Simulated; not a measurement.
# CaO (Fm-3m): P_Ca, q = +2

How does the lattice of CaO (Fm-3m) respond to P_Ca at charge +2, and which states lie at the filling edge? The model is a cell of 54 host atoms with 1 Ca taken out and 1 P put in.

Method: plane-wave PAW DFT, r2SCAN; relaxation and single points of a defect supercell at fixed charge in a uniform background.

### 1. The structure

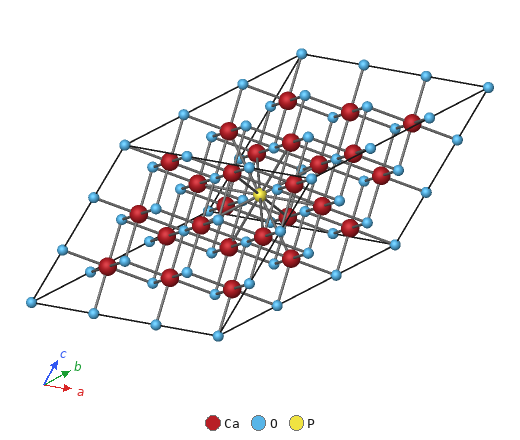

The cell as given, from a free direction (calcium red, oxygen blue, phosphorus yellow). Bonds to atoms that aren't drawn are left out. Some periodic images of atoms are drawn too.

The cell holds 54 atoms: 26 Ca, 27 O and 1 P. Its edges and angles: a = 10.173 Å, b = 10.173 Å, c = 10.173 Å, α = 60.0°, β = 60.0°, γ = 60.0°. It derives from CaO (space group Fm-3m). Nearest the centre at fractional (0.667, 0.667, 0.333): P51 at 0.00 Å, O28 at 2.40 Å, O44 at 2.40 Å, O32 at 2.40 Å, O34 at 2.40 Å, O46 at 2.40 Å, O50 at 2.40 Å, Ca21 at 3.39 Å. The cell carries charge +2.

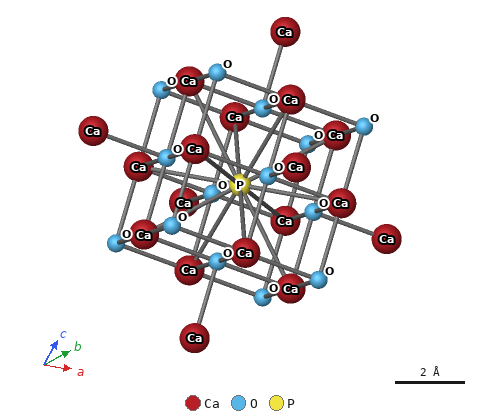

The atoms within 5 Å of the centre.

The host's dielectric constants go in as inputs: 3.85 for the electrons alone, 16.67 with the ions, computed on the host (DFPT, PBEsol, on the r2SCAN cell), and a cell off the functional's own equilibrium shifts the ionic part.

The cell's shortest repeat is 10.2 Å.

Spin is on, and the cell's moment is fixed at 1 μB.

### 2. Geometry, r2SCAN

Each atom starts 0.05 Å or so off its site in a random direction: a symmetric start keeps its symmetry, and would miss off-centre moves and Jahn–Teller distortions. Forces are taken at one point at (¼, ¼, ¼). The cell holds 2 electrons fewer than the neutral one, with a uniform background that keeps it neutral on the whole. The electron count is odd, so at least one spin is unpaired; this run locks the moment at 1 μB.

qp2_M1.relax/input.yaml

```yaml
crystal:
  lattice:
    - [0.0, 7.19307716, 7.19307716]
    - [7.19307716, 0.0, 7.19307716]
    - [7.19307716, 7.19307716, 0.0]
  atoms:
    - { symbol: Ca, position: [0.0, 0.0, 0.0] }
    - { symbol: O, position: [0.16666667, 0.16666667, 0.16666667] }
    - { symbol: Ca, position: [0.0, 0.0, 0.33333333] }
    - { symbol: O, position: [0.16666667, 0.16666667, 0.5] }
    - { symbol: Ca, position: [0.0, 0.0, 0.66666667] }
    - { symbol: O, position: [0.16666667, 0.16666667, 0.83333333] }
    - { symbol: Ca, position: [0.0, 0.33333333, 0.0] }
    - { symbol: O, position: [0.16666667, 0.5, 0.16666667] }
    - { symbol: Ca, position: [0.0, 0.33333333, 0.33333333] }
    - { symbol: O, position: [0.16666667, 0.5, 0.5] }
    - { symbol: Ca, position: [0.0, 0.33333333, 0.66666667] }
    - { symbol: O, position: [0.16666667, 0.5, 0.83333333] }
    - { symbol: Ca, position: [0.0, 0.66666667, 0.0] }
    - { symbol: O, position: [0.16666667, 0.83333333, 0.16666667] }
    - { symbol: Ca, position: [0.0, 0.66666667, 0.33333333] }
    - { symbol: O, position: [0.16666667, 0.83333333, 0.5] }
    - { symbol: Ca, position: [0.0, 0.66666667, 0.66666667] }
    - { symbol: O, position: [0.16666667, 0.83333333, 0.83333333] }
    - { symbol: Ca, position: [0.33333333, 0.0, 0.0] }
    - { symbol: O, position: [0.5, 0.16666667, 0.16666667] }
    - { symbol: Ca, position: [0.33333333, 0.0, 0.33333333] }
    - { symbol: O, position: [0.5, 0.16666667, 0.5] }
    - { symbol: Ca, position: [0.33333333, 0.0, 0.66666667] }
    - { symbol: O, position: [0.5, 0.16666667, 0.83333333] }
    - { symbol: Ca, position: [0.33333333, 0.33333333, 0.0] }
    - { symbol: O, position: [0.5, 0.5, 0.16666667] }
    - { symbol: Ca, position: [0.33333333, 0.33333333, 0.33333333] }
    - { symbol: O, position: [0.5, 0.5, 0.5] }
    - { symbol: Ca, position: [0.33333333, 0.33333333, 0.66666667] }
    - { symbol: O, position: [0.5, 0.5, 0.83333333] }
    - { symbol: Ca, position: [0.33333333, 0.66666667, 0.0] }
    - { symbol: O, position: [0.5, 0.83333333, 0.16666667] }
    - { symbol: Ca, position: [0.33333333, 0.66666667, 0.33333333] }
    - { symbol: O, position: [0.5, 0.83333333, 0.5] }
    - { symbol: Ca, position: [0.33333333, 0.66666667, 0.66666667] }
    - { symbol: O, position: [0.5, 0.83333333, 0.83333333] }
    - { symbol: Ca, position: [0.66666667, 0.0, 0.0] }
    - { symbol: O, position: [0.83333333, 0.16666667, 0.16666667] }
    - { symbol: Ca, position: [0.66666667, 0.0, 0.33333333] }
    - { symbol: O, position: [0.83333333, 0.16666667, 0.5] }
    - { symbol: Ca, position: [0.66666667, 0.0, 0.66666667] }
    - { symbol: O, position: [0.83333333, 0.16666667, 0.83333333] }
    - { symbol: Ca, position: [0.66666667, 0.33333333, 0.0] }
    - { symbol: O, position: [0.83333333, 0.5, 0.16666667] }
    - { symbol: Ca, position: [0.66666667, 0.33333333, 0.33333333] }
    - { symbol: O, position: [0.83333333, 0.5, 0.5] }
    - { symbol: Ca, position: [0.66666667, 0.33333333, 0.66666667] }
    - { symbol: O, position: [0.83333333, 0.5, 0.83333333] }
    - { symbol: Ca, position: [0.66666667, 0.66666667, 0.0] }
    - { symbol: O, position: [0.83333333, 0.83333333, 0.16666667] }
    - { symbol: P, position: [0.66666667, 0.66666667, 0.33333333] }
    - { symbol: O, position: [0.83333333, 0.83333333, 0.5] }
    - { symbol: Ca, position: [0.66666667, 0.66666667, 0.66666667] }
    - { symbol: O, position: [0.83333333, 0.83333333, 0.83333333] }
  host:
    repeats: [3, 3, 3]
    atoms:
      - { symbol: Ca, position: [0.0, 0.0, 0.0] }
      - { symbol: O, position: [0.5, 0.5, 0.5] }
total_charge: 2
basis:
  ecutwfc: 500
  xc_grid: 2
hamiltonian:
  xc: r2scan
  pseudopotentials: { kind: paw, paw: { folder: soft_1 } }
kpoints:
  mp_grid: { grid: [1, 1, 1], shift: [0.25, 0.25, 0.25] }
magnetization:
  spin_polarized: true
  initial_magnetization: 1
  spin_locking: { lock_magnetization: hard }
scf:
  occupations: { method: fixed }
  max_iter: 100
output:
  forces: true
  charged_corrections:
    epsilon: 3.85
    static_epsilon: 16.67
    defect_position: [0.666667, 0.666667, 0.333333]
relax:
  f_tol: 0.02
  max_steps: 80
  random_displacement: { amplitude: 0.05, seed: 7105 }
checkpoint:
  write: "../qp2_M1.relax.run"
  compress: false
  write_wavefunctions: true
  write_every: 100000
```

On the command line:

```bash
> dft run input.yaml --threads 4 --pin off --max-ram 15073MiB --backend cpu --events-out ev --progress --plain --runs-dir out
```

Numbers of over 12 decimals in the logs are rounded to 6 here.

The program printed:

```text
[... repeated set-up lines and file paths are left out, and long positions are rounded to six places ...]
Warning: This run holds its total moment fixed (magnetization.spin_locking.lock_magnetization: hard) and mixes its density by anderson or broyden (scf.mixing.algorithm, typed or taken by auto). [...]
Engine: dft, aarch64-unknown-linux-gnu
Pseudopotentials: kind: paw
Pseudopotential: Ca, paw, valence charge 10, recommended cutoff 500 eV (meta_gga), soft_1/Ca.paw
Pseudopotential: O, paw, valence charge 6, recommended cutoff 500 eV (meta_gga), soft_1/O.paw
Pseudopotential: P, paw, valence charge 5, recommended cutoff 500 eV (meta_gga), soft_1/P.paw
Functional definition: r2SCAN
  parameter k0 = 0.174
  parameter k1 = 0.065
  parameter a1 = 4.9479
  exchange = r2scan_x(k0 = k0, k1 = k1, a1 = a1)
  correlation = r2scan_c
Crystal: 54 atoms, lattice volume = 744.345 Å³
Basis set: ecut = 500 eV, 18883 PW (Γ), exchange–correlation on 150×150×150 points (8 copies of the dense FFT grid, shifted against one another)
Bands: 267, of which v1, the nominal top of the filled ones, is band 213 counted from 1 (212 counted from 0)
Symmetry: 1 space group operations
k-points: 1
Non-local potential: Ca, projectors of the file, l = 0: 3, l = 1: 2, l = 2: 2
Non-local potential: O, projectors of the file, l = 0: 2, l = 1: 2, l = 2: 1
Non-local potential: P, projectors of the file, l = 0: 2, l = 1: 2, l = 2: 1
PAW form: soft (Blöchl's): semilocal exchange-correlation on the pseudo side does not see the compensation charge
PAW frozen core: Ca, regenerated for the run's functional (the file was generated under x = pbe(κ = 0.804, μ = 0.219515), c = pbe(β = 0.066725))
PAW frozen core: O, regenerated for the run's functional (the file was generated under x = pbe(κ = 0.804, μ = 0.219515), c = pbe(β = 0.066725))
PAW frozen core: P, regenerated for the run's functional (the file was generated under x = pbe(κ = 0.804, μ = 0.219515), c = pbe(β = 0.066725))
PAW one-centre angular grid: Ca, 302 points (default); XC on 160 Gauss nodes
PAW one-centre angular grid: O, 302 points (default); XC on 160 Gauss nodes
PAW one-centre angular grid: P, 302 points (default); XC on 160 Gauss nodes
Initial density: superposition of atomic densities (chi_scale 0.1, normalization cell, long waves kept (reshape's long-wave potential 0.28 eV rms))
Starting moments: Σ|m| = 1 μB on 54 of 54 sites
Initial wavefunctions: pseudopotential atomic-orbital guess
Functional: x = r2scan, c = r2scan; τ floored in thin density (d = 2e-4 eV/Å³)
SCF iter   1: F=—  HF=-63604.362111 eV  |F-HF|=—  |Δ(HF+E_count)|=         —  Δρ=4.63e-2 (↑4.32e-2 ↓4.63e-2)  dr2=9.42e1  dr2_τ=3.93e-1  dr2_m=7.75e-2  M=1.000 μB ∫|m|=1.057 μB  β_m=1.20  ethr=3.10e-3  ⟨swp⟩=9.0  Hψ=1664  notcnv=0  defer=108
preconditioner: auto → Resta (q_TF=auto, 2.485 Å⁻¹)  ε∞=3.1  [insulator: Δε(μ)=1.190 eV  Ē_g=18.231 eV  n_scr=180 (ndim 8)  ℏωp=26.3 eV  f_vac=0.000  ε∞_Penn≈3.1]
spin=Collinear: Resta preconditioning applied to the charge; magnetization (m = ρ↑ − ρ↓) channel mixes plain (no charge-response kernel on spin).
SCF iter   2: F=—  HF=-63590.290987 eV  |F-HF|=—  |Δ(HF+E_count)|=    1.41e1  Δρ=2.21e-2 (↑2.21e-2 ↓2.19e-2)  dr2=2.73e1  dr2_τ=2.02e-1  dr2_m=6.78e-3  M=1.000 μB ∫|m|=1.108 μB  β_m=1.20  ethr=3.10e-3  ⟨swp⟩=5.5  Hψ=1185  notcnv=0  defer=106  κ⁻¹=1.0e0(r=1)
SCF iter   3: F=—  HF=-63585.470734 eV  |F-HF|=—  |Δ(HF+E_count)|=    4.82e0  Δρ=1.21e-2 (↑1.21e-2 ↓1.19e-2)  dr2=5.77e0  dr2_τ=6.76e-2  dr2_m=5.47e-3  M=1.000 μB ∫|m|=1.154 μB  β_m=1.20  ethr=3.10e-3  ⟨swp⟩=6.0  Hψ=998  notcnv=0  defer=102  κ⁻¹=1.1e-1(r=2)
SCF iter   4: F=—  HF=-63586.211778 eV  |F-HF|=—  |Δ(HF+E_count)|=   7.41e-1  Δρ=1.07e-2 (↑6.83e-3 ↓1.07e-2)  dr2=2.09e0  dr2_τ=3.65e-2  dr2_m=1.57e-1  M=1.000 μB ∫|m|=1.400 μB  β_m=1.20  ethr=1.36e-3  ⟨swp⟩=3.0  Hψ=741  notcnv=0  defer=105  κ⁻¹=3.2e-2(r=3)
SCF iter   5: F=—  HF=-63586.235316 eV  |F-HF|=—  |Δ(HF+E_count)|=   2.35e-2  Δρ=6.71e-3 (↑5.59e-3 ↓6.71e-3)  dr2=1.18e0  dr2_τ=1.41e-2  dr2_m=1.74e-2  M=1.000 μB ∫|m|=1.349 μB  β_m=1.20  ethr=4.92e-4  ⟨swp⟩=2.0  Hψ=678  notcnv=0  defer=103  κ⁻¹=3.4e-3(r=4)
SCF iter   6: F=—  HF=-63586.361151 eV  |F-HF|=—  |Δ(HF+E_count)|=   1.26e-1  Δρ=3.03e-3 (↑2.76e-3 ↓3.03e-3)  dr2=1.85e-1  dr2_τ=3.84e-3  dr2_m=4.75e-3  M=1.000 μB ∫|m|=1.301 μB  β_m=1.20  ethr=2.77e-4  ⟨swp⟩=3.0  Hψ=771  notcnv=0  defer=105  κ⁻¹=8.6e-4(r=5)
SCF iter   7: F=—  HF=-63586.409657 eV  |F-HF|=—  |Δ(HF+E_count)|=   4.85e-2  Δρ=1.72e-3 (↑1.44e-3 ↓1.72e-3)  dr2=4.03e-2  dr2_τ=9.47e-4  dr2_m=3.77e-3  M=1.000 μB ∫|m|=1.276 μB  β_m=1.20  ethr=4.35e-5  ⟨swp⟩=2.5  Hψ=866  notcnv=0  defer=105  κ⁻¹=6.3e-4(r=6)
SCF iter   8: F=—  HF=-63586.420821 eV  |F-HF|=—  |Δ(HF+E_count)|=   1.12e-2  Δρ=7.87e-4 (↑7.87e-4 ↓7.60e-4)  dr2=1.04e-2  dr2_τ=2.57e-4  dr2_m=3.62e-5  M=1.000 μB ∫|m|=1.264 μB  β_m=1.20  ethr=9.49e-6  ⟨swp⟩=3.0  Hψ=656  notcnv=0  defer=105  κ⁻¹=1.9e-4(r=7)
SCF iter   9: F=—  HF=-63586.424277 eV  |F-HF|=—  |Δ(HF+E_count)|=   3.46e-3  Δρ=4.68e-4 (↑3.11e-4 ↓4.68e-4)  dr2=3.11e-3  dr2_τ=7.13e-5  dr2_m=2.27e-4  M=1.000 μB ∫|m|=1.260 μB  β_m=1.20  ethr=2.46e-6  ⟨swp⟩=2.0  Hψ=631  notcnv=0  defer=105  κ⁻¹=2.8e-5(r=8)
SCF iter  10: F=—  HF=-63586.426287 eV  |F-HF|=—  |Δ(HF+E_count)|=   2.01e-3  Δρ=2.80e-4 (↑1.63e-4 ↓2.80e-4)  dr2=9.32e-4  dr2_τ=2.54e-5  dr2_m=1.27e-4  M=1.000 μB ∫|m|=1.258 μB  β_m=1.20  ethr=7.31e-7  ⟨swp⟩=2.0  Hψ=621  notcnv=0  defer=105  κ⁻¹=4.0e-5(r=8)
SCF iter  11: F=—  HF=-63586.426525 eV  |F-HF|=—  |Δ(HF+E_count)|=   2.38e-4  Δρ=1.04e-4 (↑8.67e-5 ↓1.04e-4)  dr2=1.47e-4  dr2_τ=4.98e-6  dr2_m=9.61e-6  M=1.000 μB ∫|m|=1.256 μB  β_m=1.20  ethr=2.19e-7  ⟨swp⟩=2.0  Hψ=627  notcnv=0  defer=105  κ⁻¹=1.3e-5(r=8)
SCF iter  12: F=—  HF=-63586.426587 eV  |F-HF|=—  |Δ(HF+E_count)|=   6.17e-5  Δρ=6.18e-5 (↑5.37e-5 ↓6.18e-5)  dr2=4.33e-5  dr2_τ=1.69e-6  dr2_m=1.48e-6  M=1.000 μB ∫|m|=1.255 μB  β_m=1.20  ethr=3.46e-8  ⟨swp⟩=2.0  Hψ=626  notcnv=0  defer=105  κ⁻¹=1.6e-5(r=8)
SCF iter  13: F=—  HF=-63586.426606 eV  |F-HF|=—  |Δ(HF+E_count)|=   1.94e-5  Δρ=3.72e-5 (↑3.40e-5 ↓3.72e-5)  dr2=1.51e-5  dr2_τ=5.73e-7  dr2_m=2.60e-7  M=1.000 μB ∫|m|=1.254 μB  β_m=1.20  ethr=1.02e-8  ⟨swp⟩=2.5  Hψ=647  notcnv=0  defer=105  κ⁻¹=1.1e-5(r=8)
SCF iter  14: F=—  HF=-63586.426616 eV  |F-HF|=—  |Δ(HF+E_count)|=   9.67e-6  Δρ=1.58e-5 (↑1.06e-5 ↓1.58e-5)  dr2=2.94e-6  dr2_τ=4.37e-8  dr2_m=1.26e-7  M=1.000 μB ∫|m|=1.254 μB  β_m=1.20  ethr=2.35e-9  ⟨swp⟩=3.5  Hψ=1358  notcnv=0  κ⁻¹=1.3e-5(r=8)
[...]
relax step  10: F+E_penalty+E_count = -63591.43839532 eV  Δ(F+E_penalty+E_count) = -8.307e-3 eV  max|allowed force component| = 4.342e-2 eV/Å  Δτ_max = 0.0186 Å  (7 SCF iters, dr2 threshold 3.46e-6 eV, accepted)
SCF iter   1: F=—  HF=-63591.436726 eV  |F-HF|=—  |Δ(HF+E_count)|=         —  Δρ=8.42e-5 (↑8.42e-5 ↓8.20e-5)  dr2=1.75e-4  dr2_τ=3.68e-4  dr2_m=9.05e-6  M=1.000 μB ∫|m|=1.131 μB  β_m=1.20  ethr=3.15e-7  ⟨swp⟩=5.0  Hψ=1283  notcnv=0  defer=105
SCF iter   2: F=—  HF=-63591.437138 eV  |F-HF|=—  |Δ(HF+E_count)|=   4.12e-4  Δρ=5.26e-5 (↑5.17e-5 ↓5.26e-5)  dr2=8.53e-5  dr2_τ=1.07e-6  dr2_m=1.05e-7  M=1.000 μB ∫|m|=1.131 μB  β_m=1.20  ethr=4.13e-8  ⟨swp⟩=2.5  Hψ=987  notcnv=0  defer=105  κ⁻¹=1.0e0(r=1)
SCF iter   3: F=—  HF=-63591.438550 eV  |F-HF|=—  |Δ(HF+E_count)|=   1.41e-3  Δρ=3.00e-5 (↑3.00e-5 ↓2.97e-5)  dr2=2.62e-5  dr2_τ=3.39e-7  dr2_m=2.91e-8  M=1.000 μB ∫|m|=1.130 μB  β_m=1.20  ethr=2.01e-8  ⟨swp⟩=2.0  Hψ=725  notcnv=0  defer=105  κ⁻¹=4.6e-2(r=2)
SCF iter   4: F=—  HF=-63591.438548 eV  |F-HF|=—  |Δ(HF+E_count)|=   2.08e-6  Δρ=1.04e-5 (↑1.02e-5 ↓1.04e-5)  dr2=2.23e-6  dr2_τ=5.49e-8  dr2_m=1.02e-8  M=1.000 μB ∫|m|=1.130 μB  β_m=1.20  ethr=6.16e-9  ⟨swp⟩=2.5  Hψ=810  notcnv=0  defer=105  κ⁻¹=2.4e-3(r=3)
SCF iter   5: F=—  HF=-63591.438548 eV  |F-HF|=—  |Δ(HF+E_count)|=   2.74e-7  Δρ=5.53e-6 (↑5.51e-6 ↓5.53e-6)  dr2=6.35e-7  dr2_τ=1.50e-8  dr2_m=2.79e-9  M=1.000 μB ∫|m|=1.130 μB  β_m=1.20  ethr=5.25e-10  ⟨swp⟩=2.0  Hψ=807  notcnv=0  defer=105  κ⁻¹=6.3e-4(r=4)
SCF iter   6: F=—  HF=-63591.438548 eV  |F-HF|=—  |Δ(HF+E_count)|=   9.23e-8  Δρ=1.96e-6 (↑1.96e-6 ↓1.89e-6)  dr2=6.95e-8  dr2_τ=1.98e-9  dr2_m=1.58e-9  M=1.000 μB ∫|m|=1.130 μB  β_m=1.20  ethr=2.35e-11  ⟨swp⟩=3.0  Hψ=1928  notcnv=0  κ⁻¹=1.6e-4(r=5)
SCF iter   7: F=-63591.438548 eV  HF=-63591.438548 eV  |F-HF|=7.09e-9  |Δ(HF+E_count)|=   3.19e-8  Δρ=1.18e-6 (↑1.16e-6 ↓1.18e-6)  dr2=2.09e-8  dr2_τ=5.95e-10  dr2_m=8.08e-11  M=1.000 μB ∫|m|=1.130 μB  ethr=1.64e-11  ⟨swp⟩=3.5  Hψ=1236  notcnv=0
SCF 11 converged in 7 iterations: F = -63591.438548 eV  dr2 = 2.09e-8
relax step  11: F+E_penalty+E_count = -63591.43854791 eV  Δ(F+E_penalty+E_count) = -1.526e-4 eV  max|allowed force component| = 1.772e-2 eV/Å  Δτ_max = 0.0028 Å  (7 SCF iters, accepted)
NSCF: frozen V_eff on 1 k-points
the band table was solved once a step of the walk had ended and its energy, with any forces and stress, was formed, with the checks that follow a solve (2474 applications of the Hamiltonian). They found nothing against the state; [...]
iter 1 solved again at ethr=4.92e-12 eV; its pass at ethr=3.10e-3 eV (dr2=2.09e-8 eV) is discarded
SCF iter   1: F=—  HF=-63591.438548 eV  |F-HF|=—  |Δ(HF+E_count)|=         —  Δρ=1.18e-6 (↑1.16e-6 ↓1.18e-6)  dr2=2.09e-8  dr2_τ=5.94e-10  dr2_m=8.17e-11  M=1.000 μB ∫|m|=1.130 μB  β_m=1.20  ethr=4.92e-12  ⟨swp⟩=1.0  Hψ=1490  notcnv=0
SCF iter   2: F=-63591.438548 eV  HF=-63591.438548 eV  |F-HF|=5.50e-9  |Δ(HF+E_count)|=   4.01e-9  Δρ=8.54e-7 (↑8.52e-7 ↓8.54e-7)  dr2=1.13e-8  dr2_τ=3.16e-10  dr2_m=3.94e-12  M=1.000 μB ∫|m|=1.130 μB  ethr=4.91e-12  ⟨swp⟩=2.5  Hψ=936  notcnv=0
SCF 12 converged in 2 iterations: F = -63591.438548 eV  dr2 = 1.13e-8
NSCF: frozen V_eff on 1 k-points
the band table was solved once a step of the walk had ended and its energy, with any forces and stress, was formed, with the checks that follow a solve (1750 applications of the Hamiltonian). They found nothing against the state; [...]
SCF converged after 2 iterations
Stability not checked: this state was not tested for a lower state beside it, because the mixer in use, unlike msr1, does not test its closes by its own steps (another_mixer; see scf.mixing.algorithm and scf.lower_state_search)
Magnetization: 1.0000 μB (213.0000 up, 212.0000 down)
Absolute magnetization: 1.1363 μB (∫|ρ↑−ρ↓|, with the PAW one-centre terms)
Spin contamination: 0.0045 ħ² per cell (⟨S²⟩ above its minimum at these occupations)
Per-site moments (μB) at R_I (Å): [(0.0023205, 0.937263), (0.000610333, 0.936415), (-1.8015540944308677e-5, 0.987517), [... 51 left out ...]
Free energy (F): -63591.438548 eV
Harris-Foulkes:  -63591.438548 eV  (|F-HF|=5.50e-9)
Internal energy: -63591.438548 eV  (E = F + TS)
E sigma→0 (E₀):  -63591.438548 eV
Fermi energy:    7.997067 (↑ 7.997067, ↓ 7.335875) eV
--- Per-component energies (eV) ---
  E_band       = -2991.037132
  E_kinetic    = 11317.830548
  E_local      = -23955.799473  (includes V_loc(G=0)·N_el)
  E_nonlocal   = 3750.923000
  E_hartree    = 8008.598314
  E_xc         = -5328.224172
  E_vxc        = -7558.540743  (∫ρ·V_xc dr)
  E_paw        = -27659.130919  (= ΣΔE_a)
  E_vpaw       = -3027.641531  (= ΣTr[D̂ρ^β])
  E_aug_tail   = 0.007226  (compensation charges beyond the density's cutoff)
  E_vtau       = 464.987217  (kinetic-family band-sum trace: ∫τ·v_τ [+ j·A + Jᵃ·Aᵃ] dr)
  E_ewald      = -29718.952516
  E_core_change = -6.690557  (= ΣΔE_core)
  E_smearing   = -0.000000  (= −TS)
  E_closure    = -0.000000  (closes the sum)
  E_deformation_potential = 38.126406  (in the stress; not in F)
  Σ components = -63591.438548   (vs F -63591.438548, Δ=0.00e0)
--- Forces (eV/Å), atoms counted from 1 ---
  atom   1  Ca    -0.00030230     0.00063526    -0.00080739
  atom   2  O      0.00021810    -0.00043181    -0.00005996
  [... 25 atoms left out ...]
  atom  28  O     -0.00238403     0.00307471    -0.00953618
  [... 3 atoms left out ...]
  atom  32  O     -0.00022495    -0.00048948    -0.00019148
  atom  33  Ca     0.00077735    -0.00185708     0.00012463
  atom  34  O      0.00026078     0.00029387     0.00033762
  atom  35  Ca     0.00155918    -0.00060608     0.00051987
  [... 8 atoms left out ...]
  atom  44  O     -0.01133932     0.00419083    -0.00203492
  atom  45  Ca    -0.00036148     0.00093774    -0.00044334
  atom  46  O     -0.00382990     0.00995637    -0.00274008
  [... 3 atoms left out ...]
  atom  50  O     -0.00011758     0.00008815     0.00003085
  atom  51  P      0.01633435    -0.01735051     0.01550333
  [... 3 atoms left out ...]
  max |Σ_I F_I| component: 1.87e-2 eV/Å
--- Charged-cell corrections in eV (Makov–Payne, q = +2.000 e, ε = 16.670) ---
  F (periodic)     = -63591.438548  (uncorrected; the corrections below are reported, never added to it)
  E_corr1          = +0.550589  (monopole, q²α_M/2εL)
  F Makov-Payne    = -63590.887959  (F + E_corr1; no measured alignment; for a localised charge, not one spread in a band: unchecked)
  no potential alignment in this run, which stands beside a crystal: run the host's input off dft write-host-input, and read the two finished runs by dft place-levels (neither reads a slab, a wire or a sheet, whose cell leaves a vacuum)
--- Band table (eV) ---
  k-point 0 ↑: bands = ["-31.8770", "-31.8389", "-31.8355", "-31.7591", [... 259 left out ...] "15.7191", "15.7528", "15.8034", "15.8206"]
  k-point 0 ↓: bands = ["-31.8761", "-31.8380", "-31.8346", "-31.7581", [... 259 left out ...] "15.7322", "15.7716", "15.8100", "15.8370"]
--- Relaxed structure (11 steps of the walk, 11 accepted, 0 SCFs on fresh bases) ---
  F+E_penalty+E_count = -63591.43854791 eV   max|allowed force component| = 1.772e-2 eV/Å
  atoms:
    - { symbol: Ca, position: [0.000684, 0.001442, -0.000785] }
    - { symbol: O, position: [0.161439, 0.171122, 0.165656] }
    [... 25 atoms left out ...]
    - { symbol: O, position: [0.546639, 0.527072, 0.463640] }
    [... 3 atoms left out ...]
    - { symbol: O, position: [0.490468, 0.839943, 0.157298] }
    - { symbol: Ca, position: [0.332595, 0.673802, 0.325277] }
    - { symbol: O, position: [0.490517, 0.840027, 0.513051] }
    - { symbol: Ca, position: [0.332635, 0.673723, 0.669035] }
    [... 8 atoms left out ...]
    - { symbol: O, position: [0.796751, 0.527111, 0.213497] }
    - { symbol: Ca, position: [0.667158, 0.317534, 0.333982] }
    - { symbol: O, position: [0.796710, 0.526949, 0.463577] }
    [... 3 atoms left out ...]
    - { symbol: O, position: [0.846224, 0.840059, 0.157333] }
    - { symbol: P, position: [0.688179, 0.602549, 0.355056] }
    [... 3 atoms left out ...]
```

The job ended after 7.3 min (4 threads of Arm Neoverse V1, shared host; peak memory 3.2 GiB; 29 min of CPU time).

(Continued in part 2 of 2.)

[Logs are printed without paths, hosts, clocks, repeated set-up lines and the standing remarks that a program may print on its own settings, such as how far it seeks lower states.]

[Hosts, paths, dates, database ids (printed as entryN), source tags and the programs' standing remarks are cut or masked in the printed files.]

[A defect's name tells the site on which it was built; relaxed atoms can leave that site.]

[For some hosts the program warned that the k-mesh of the response run may be too coarse for force constants and the static dielectric constant; such warnings are not shown here.]
